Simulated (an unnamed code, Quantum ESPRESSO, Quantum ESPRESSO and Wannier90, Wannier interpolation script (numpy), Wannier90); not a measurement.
**Nb: intrinsic spin Hall effect**

Aim: the intrinsic spin Hall conductivity of Nb and its change with filling.

Calculated with Quantum ESPRESSO and Wannier90; PBE, plane waves, spinors with spin–orbit coupling; Wannier interpolation.

The database entry behind the starting cell differs from later determinations by our own check (about 0.8 % long, hydrogen-cycled sample), so it need not match the best structure at ambient conditions.

### Step 1. Starting point

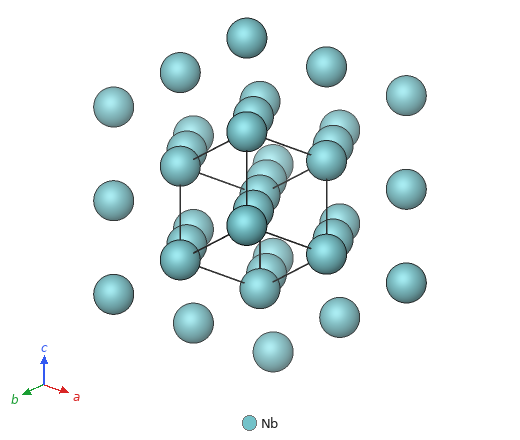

The starting structure, seen from a free direction (niobium teal). 2×2×2 cells are drawn. This picture shows the conventional cell, with its axes. Some periodic images of atoms are drawn too.

The cell is taken from the Crystallography Open Database. 

### Step 2. Self-consistent run

A spin Hall current needs spin–orbit coupling here, so the states are spinors from the start. The run fixes the density and the energy scale for the windows of the Wannier step.

File scf.in:

```
&control
  calculation = 'scf', prefix = 'w', outdir = './tmp', pseudo_dir = './pseudo'
/
&system
  ibrav = 0, nat = 1, ntyp = 1
  ecutwfc = 70
  occupations = 'smearing', smearing = 'fd', degauss = 0.003675
  nbnd = 29
  noncolin = .true., lspinorb = .true.
/
&electrons
  conv_thr = 1e-09, mixing_beta = 0.4, mixing_mode = 'plain', electron_maxstep = 100
/
CELL_PARAMETERS angstrom
 -1.66395000 1.66395000 1.66395000
 1.66395000 -1.66395000 1.66395000
 1.66395000 1.66395000 -1.66395000
ATOMIC_SPECIES
 Nb 1.0 Nb.upf
ATOMIC_POSITIONS crystal
 Nb 0.00000000 0.00000000 0.00000000
K_POINTS automatic
 9 9 9 0 0 0
```

The run is started by

```sh
$ OMP_NUM_THREADS=1 mpirun -n 2 pw.x -nk 2 -in scf.in > scf.out
```

Output:

```text
[excerpt: banner, timings and solver notes left out]
Program PWSCF v.7.5 starts
     bravais-lattice index     =            0
     lattice parameter (alat)  =       5.4463  a.u.
     unit-cell volume          =     124.3591 (a.u.)^3
     number of atoms/cell      =            1
     number of atomic types    =            1
     number of electrons       =        13.00
     number of Kohn-Sham states=           29
     kinetic-energy cutoff     =      70.0000  Ry
     charge density cutoff     =     280.0000  Ry
     scf convergence threshold =      1.0E-09
     mixing beta               =       0.4000
     number of iterations used =            8  plain     mixing
     Exchange-correlation= PBE
                           (   1   4   3   4   0   0   0)
     Non magnetic calculation with spin-orbit
     celldm(1)=   5.446278  celldm(2)=   0.000000  celldm(3)=   0.000000
     celldm(4)=   0.000000  celldm(5)=   0.000000  celldm(6)=   0.000000
     crystal axes: (cart. coord. in units of alat)
               a(1) = (  -0.577350   0.577350   0.577350 )
               a(2) = (   0.577350  -0.577350   0.577350 )
               a(3) = (   0.577350   0.577350  -0.577350 )
     reciprocal axes: (cart. coord. in units 2 pi/alat)
               b(1) = ( -0.000000  0.866025  0.866025 )
               b(2) = (  0.866025 -0.000000  0.866025 )
               b(3) = (  0.866025  0.866025  0.000000 )
     PseudoPot. # 1 for Nb read from file:
     ./pseudo/Nb.upf
     Pseudo is Norm-conserving + core correction, Zval = 13.0
     Generated using ONCVPSP code by D. R. Hamann
     atomic species   valence    mass     pseudopotential
     Nb               13.00     1.00000     Nb( 1.00)
     48 Sym. Ops., with inversion, found
   Cartesian axes
     site n.     atom                  positions (alat units)
         1        Nb     tau(   1) = (   0.0000000   0.0000000   0.0000000  )
     number of k points=    35  Fermi-Dirac smearing, width (Ry)=  0.0037
                       cart. coord. in units 2pi/alat
        k(    1) = (   0.0000000   0.0000000   0.0000000), wk =   0.0013717
        k(    2) = (   0.0962250   0.0962250   0.0000000), wk =   0.0164609
        k(    3) = (   0.1924501   0.1924501   0.0000000), wk =   0.0164609
        k(    4) = (   0.2886751   0.2886751   0.0000000), wk =   0.0164609
        k(    5) = (   0.3849002   0.3849002   0.0000000), wk =   0.0164609
        k(    6) = (   0.1924501   0.0962250   0.0962250), wk =   0.0329218
        k(    7) = (   0.2886751   0.1924501   0.0962250), wk =   0.0658436
        k(    8) = (   0.3849002   0.2886751   0.0962250), wk =   0.0658436
[... cut ...]
    22.4847  22.4847  26.6429  26.6429  28.0369  28.0369  29.8562  29.8562
    35.4697  35.4697  36.3816  36.3816  39.8329
          k =-0.0000-0.0000 0.5774 (  1228 PWs)   bands (ev):
   -36.5194 -36.5194 -14.3191 -14.3191 -12.3100 -12.3100 -12.1790 -12.1790
    15.1118  15.1118  15.2097  15.2097  19.6101  19.6101  19.7525  19.7525
    21.3238  21.3238  23.1200  23.1200  31.8758  31.8758  32.2344  32.2344
    33.3226  33.3226  36.5583  36.5583  42.3148
          k = 0.0000-0.0962 0.6736 (  1234 PWs)   bands (ev):
   -36.4803 -36.4803 -14.3925 -14.3925 -12.4106 -12.4106 -12.2378 -12.2378
    14.5847  14.5847  14.8399  14.8399  20.0039  20.0039  20.3328  20.3328
    22.7939  22.7939  25.0980  25.0980  28.8590  28.8590  29.8273  29.8273
    35.3553  35.3553  36.8404  36.8404  39.7136
          k =-0.7698-0.0962-0.0962 (  1222 PWs)   bands (ev):
   -36.4620 -36.4620 -14.4212 -14.4212 -12.4349 -12.4349 -12.2874 -12.2874
    14.4216  14.4216  14.4342  14.4342  20.1006  20.1006  22.2634  22.2634
    22.2733  22.2733  27.1431  27.1431  27.5036  27.5036  27.7666  27.7666
    36.9942  37.0075  37.0106  37.6231  37.6233
          k = 0.0000 0.0000 0.7698 (  1248 PWs)   bands (ev):
   -36.4447 -36.4447 -14.4461 -14.4461 -12.4059 -12.4059 -12.3855 -12.3855
    14.0601  14.0601  14.1330  14.1330  22.0955  22.0955  22.2323  22.2323
    22.7656  22.7656  25.7558  25.7558  27.3562  27.3562  27.6969  27.6969
    36.0871  36.0871  37.5778  37.6012  37.6022
     the Fermi energy is    17.5265 ev
!    total energy              =    -124.57226050 Ry
     estimated scf accuracy    <          9.7E-11 Ry
     smearing contrib. (-TS)   =      -0.00090012 Ry
     internal energy E=F+TS    =    -124.57136038 Ry
     The total energy is F=E-TS. E is the sum of the following terms:
     one-electron contribution =     -15.82812968 Ry
     hartree contribution      =      15.17808131 Ry
     xc contribution           =     -26.12387226 Ry
     ewald contribution        =     -97.79743974 Ry
     convergence has been achieved in   8 iterations
     XML data file, charge density, pseudopotentials, collected wavefunctions
     Called by init_run:
     Called by electrons:
     Called by c_bands:
     Called by *egterg:
     Called by h_psi:
                                        0.00s GPU  (     578 calls)
     General routines
     Parallel routines
=------------------------------------------------------------------------------=
   JOB DONE.
=------------------------------------------------------------------------------=
=------------------------------------------------------------------------------=
   JOB DONE.
=------------------------------------------------------------------------------=
```

Elapsed: 18 s, on 2 MPI ranks of Arm Neoverse V1, shared host.

Numbers from this step:

```
Fermi energy : 17.53 eV
```

The run, held to time reversal, converged; its Fermi energy lies at 17.53 eV on this program's zero.

### Step 3. Reference path

A path that lies mostly off the mesh serves as the test of the interpolation.

File bands.in:

```
&control
  calculation = 'bands', prefix = 'w', outdir = './tmp', pseudo_dir = './pseudo', verbosity = 'low'
/
&system
  ibrav = 0, nat = 1, ntyp = 1
  ecutwfc = 70
  occupations = 'smearing', smearing = 'fd', degauss = 0.003675
  nbnd = 29
  noncolin = .true., lspinorb = .true.
/
&electrons
  conv_thr = 1e-09, mixing_beta = 0.4, mixing_mode = 'plain', electron_maxstep = 100, diago_full_acc = .true.
/
CELL_PARAMETERS angstrom
 -1.66395000 1.66395000 1.66395000
 1.66395000 -1.66395000 1.66395000
 1.66395000 1.66395000 -1.66395000
ATOMIC_SPECIES
 Nb 1.0 Nb.upf
ATOMIC_POSITIONS crystal
 Nb 0.00000000 0.00000000 0.00000000
K_POINTS crystal_b
6
 0.00000000 0.00000000 0.00000000 10
 0.50000000 -0.50000000 0.50000000 10
 0.00000000 0.00000000 0.50000000 10
 0.00000000 0.00000000 0.00000000 10
 0.25000000 0.25000000 0.25000000 10
 0.50000000 -0.50000000 0.50000000 10
```

The run is started by

```sh
$ OMP_NUM_THREADS=1 mpirun -n 2 pw.x -nk 2 -in bands.in > bands.out
```

Output:

```text
[excerpt: banner, timings and solver notes left out]
[banner, memory and clock lines left out]
     bravais-lattice index     =            0
     lattice parameter (alat)  =       5.4463  a.u.
     unit-cell volume          =     124.3591 (a.u.)^3
     number of atoms/cell      =            1
     number of atomic types    =            1
     number of electrons       =        13.00
     number of Kohn-Sham states=           29
     kinetic-energy cutoff     =      70.0000  Ry
     charge density cutoff     =     280.0000  Ry
     Exchange-correlation= PBE
[...]
22.8455  22.8455  26.3626  26.3626  26.8490  26.8490  27.0547  27.0547
    36.1402  36.1402  37.5475  37.5475  37.5514
          k = 0.0000 0.8660 0.0000 (  1264 PWs)   bands (ev):
   -36.4349 -36.4349 -14.4622 -14.4622 -12.4140 -12.4140 -12.4140 -12.4140
    13.9259  13.9259  13.9259  13.9259  22.9290  22.9290  22.9290  22.9290
    23.0916  23.0916  26.0129  26.0129  26.6297  26.6297  26.6297  26.6297
    35.7066  35.7066  37.7189  37.7189  37.7189
     XML data file, pseudopotentials, collected wavefunctions
                                        0.00s GPU  (     986 calls)
                                        0.00s GPU  (     986 calls)
```

Run time: 19 s. Hardware: 2 MPI ranks.

### Step 4. Non-self-consistent run

This interface needs every point of a uniform mesh, without symmetry, and many empty states for the outer window.

File nscf.in:

```
&control
  calculation = 'nscf', prefix = 'w', outdir = './tmp', pseudo_dir = './pseudo', verbosity = 'low'
/
&system
  ibrav = 0, nat = 1, ntyp = 1
  ecutwfc = 70
  occupations = 'smearing', smearing = 'fd', degauss = 0.003675
  nbnd = 46
  noncolin = .true., lspinorb = .true.
  nosym = .true., noinv = .true.
/
&electrons
  conv_thr = 1e-09, mixing_beta = 0.4, mixing_mode = 'plain', electron_maxstep = 100, diago_full_acc = .true.
/
CELL_PARAMETERS angstrom
 -1.66395000 1.66395000 1.66395000
 1.66395000 -1.66395000 1.66395000
 1.66395000 1.66395000 -1.66395000
ATOMIC_SPECIES
 Nb 1.0 Nb.upf
ATOMIC_POSITIONS crystal
 Nb 0.00000000 0.00000000 0.00000000
K_POINTS crystal
216
 0.0000000000 0.0000000000 0.0000000000 0.00462963
 0.0000000000 0.0000000000 0.1666666667 0.00462963
 0.0000000000 0.0000000000 0.3333333333 0.00462963
 ... (the rest of the uniform mesh)
```

The run is started by

```sh
$ OMP_NUM_THREADS=1 mpirun -n 2 pw.x -nk 2 -in nscf.in > nscf.out
```

Output:

```text
[excerpt: banner, timings and solver notes left out]
[banner, memory and clock lines left out]
     bravais-lattice index     =            0
     lattice parameter (alat)  =       5.4463  a.u.
     unit-cell volume          =     124.3591 (a.u.)^3
     number of atoms/cell      =            1
     number of atomic types    =            1
     number of electrons       =        13.00
     number of Kohn-Sham states=           46
     kinetic-energy cutoff     =      70.0000  Ry
     charge density cutoff     =     280.0000  Ry
[...]
Dense  grid:     9909 G-vectors     FFT dimensions: (  30,  30,  30)
     The potential is recalculated from file :
     ./tmp/w.save/charge-density
     Starting wfcs are   20 randomized atomic wfcs +   26 random wfcs
     Band Structure Calculation
     End of band structure calculation
     Number of k-points >= 100: set verbosity='high' to print the bands.
     the Fermi energy is    17.5909 ev
     (compare with:    17.5265 eV, computed in scf)
     XML data file, pseudopotentials, collected wavefunctions
                                        0.00s GPU  (    3754 calls)
                                        0.00s GPU  (    3754 calls)
```

It took 2.5 min on 2 MPI ranks; 5 min of CPU time.

### Step 5. Overlaps, projections and spin matrices

Overlaps between neighbouring points give spreads and the position operator; the spin matrices serve the spin current.

File pw2wan.in:

```
&inputpp
  outdir = './tmp', prefix = 'w', seedname = 'w'
  write_mmn = .true., write_amn = .true., write_spn = .true., spn_formatted = .true.
/
```

The run is started by

```sh
$ OMP_NUM_THREADS=1 mpirun -n 2 pw2wannier90.x -in pw2wan.in > pw2wannier90.out
```

Output:

```text
[excerpt: banner, timings and solver notes left out]
[banner, memory and clock lines left out]
     Reading nscf_save data
     ./tmp/w.save/
     IMPORTANT: XC functional enforced from input :
     Exchange-correlation= PBE
                           (   1   4   3   4   0   0   0)
     Any further DFT definition will be discarded
     Please, verify this is what you really want
     Reading collected, re-writing distributed wavefunctions
      Spin CASE ( non-collinear )
  Wannier mode is: standalone
  -----------------
  *** Reading nnkp
  -----------------
[...]
0.000000    0.000000    0.000000  1  1  1    1.000000
[... cut ...]
  *** Compute  A projections
  Number of local k points =      216
  AMN calculated
  ---------------
  *** Compute  M
  ---------------
  Number of local k points =      216
  MMN calculated
  ------------------
  *** Compute  Spin
  ------------------
  Number of local k points =      216
  SPIN calculated
  *** Orbital terms are not computed
  *** SHC terms are not computed
  ----------------
  *** Write bands
  ----------------
  *** Plot info is not printed
  *** Parity info is not printed
  ------------
  *** Stop pp
  ------------
     Internal routines:
     Internal routines:
```

Run time: 48 s. Hardware: 2 MPI ranks; 96 s of CPU time.

### Step 6. Another try

This run tests a mistake that is easy to make.

File w.win:

```
num_wann = 18
num_bands = 38
exclude_bands = 1-8
dis_win_max = 18.53
dis_froz_max = 17.53
dis_num_iter = 40
dis_conv_tol = 1e-7
dis_mix_ratio = 0.8
num_iter = 0
conv_tol = 1e-6
conv_window = 4
num_print_cycles = 50
guiding_centres = true
spinors = true
spn_formatted = true
write_u_matrices = true
begin projections
f=0.000000,0.000000,0.000000:s;p;d
end projections
begin unit_cell_cart
ang
 -1.66395000 1.66395000 1.66395000
 1.66395000 -1.66395000 1.66395000
 1.66395000 1.66395000 -1.66395000
end unit_cell_cart
begin atoms_frac
Nb 0.00000000 0.00000000 0.00000000
end atoms_frac
mp_grid = 6 6 6
begin kpoints
 0.0000000000 0.0000000000 0.0000000000
 0.0000000000 0.0000000000 0.1666666667
 0.0000000000 0.0000000000 0.3333333333
 ... (the rest of the uniform mesh)
end kpoints
```

The run is started by

```sh
$ OMP_NUM_THREADS=1 wannier90.x w > wannier90_bad.out
```

Output:

```text
[excerpt: banners, tables of k-points and intermediate centres left out]
                                    SYSTEM
                                    ------
                              Lattice Vectors (Ang)
                    a_1    -1.663950   1.663950   1.663950
                    a_2     1.663950  -1.663950   1.663950
                    a_3     1.663950   1.663950  -1.663950
                   Unit Cell Volume:      18.42811  (Ang^3)
                        Reciprocal-Space Vectors (Ang^-1)
                    b_1     0.000000   1.888033   1.888033
                    b_2     1.888033   0.000000   1.888033
                    b_3     1.888033   1.888033   0.000000
 *----------------------------------------------------------------------------*
 |   Site       Fractional Coordinate          Cartesian Coordinate (Ang)     |
 +----------------------------------------------------------------------------+
 | nb   1   0.00000   0.00000   0.00000   |    0.00000   0.00000   0.00000    |
 *----------------------------------------------------------------------------*
                                ------------
                                K-POINT GRID
                                ------------
[... cut ...]
 *---------------------------------- K-MESH ----------------------------------*
 +----------------------------------------------------------------------------+
 |                    Distance to Nearest-Neighbour Shells                    |
 |                    ------------------------------------                    |
 |          Shell             Distance (Ang^-1)          Multiplicity         |
 |          -----             -----------------          ------------         |
 +----------------------------------------------------------------------------+
 | The b-vectors are chosen automatically                                     |
 | The following shells are used:                       1                     |
 +----------------------------------------------------------------------------+
 |                        Shell   # Nearest-Neighbours                        |
 |                        -----   --------------------                        |
 |                          1              12                                 |
 +----------------------------------------------------------------------------+
 | Completeness relation is fully satisfied [Eq. (B1), PRB 56, 12847 (1997)]  |
 +----------------------------------------------------------------------------+
 |                  b_k Vectors (Ang^-1) and Weights (Ang^2)                  |
 |                  ----------------------------------------                  |
 |            No.         b_k(x)      b_k(y)      b_k(z)        w_b           |
 |            ---        --------------------------------     --------        |
 +----------------------------------------------------------------------------+
 |                           b_k Directions (Ang^-1)                          |
 |                           -----------------------                          |
 |            No.           x           y           z                         |
 |            ---        --------------------------------                     |
 +----------------------------------------------------------------------------+
 Starting a new Wannier90 calculation ...
 Reading overlaps from w.mmn
 Reading projections from w.amn
 *------------------------------- DISENTANGLE --------------------------------*
 +----------------------------------------------------------------------------+
 |                              Energy  Windows                               |
 |                              ---------------                               |
 |                   Outer:   11.65638  to   18.53000  (eV)                   |
 |                   Inner:   11.65638  to   17.53000  (eV)                   |
 +----------------------------------------------------------------------------+
 Error at k-point    1 ndimwin  8 num_wann 18
 Exiting.......
 dis_windows: Energy window contains fewer states than number of target WFs
 (rank: 0)
```

The program refused the input before any cycle.

The program's message: “dis_windows: Energy window contains fewer states than number of target WFs”

The fault put into the input: an outer window too narrow for the functions.

The subspace is picked from the outer window, which must hold at least as many states as functions at every k-point. Its top has to go up.

(Continued in part 2 of 3.)

[Logs and program files are shortened in this print: banners, set-up blocks, solver, clock and traceback lines can be left out without a mark of their own.]

[Logs are printed without paths, hosts, clocks, repeated set-up lines and the standing remarks that a program may print on its own settings, such as how far it seeks lower states.]

[Hosts, paths, dates, database ids (printed as entryN), source tags and the programs' standing remarks are cut or masked in the printed files.]

[Where a cell is said to come from a database of computed structures, the database is the Materials Project.]

[Lattice constants of own cells that a recipe calls measured were typed without a cited source.]
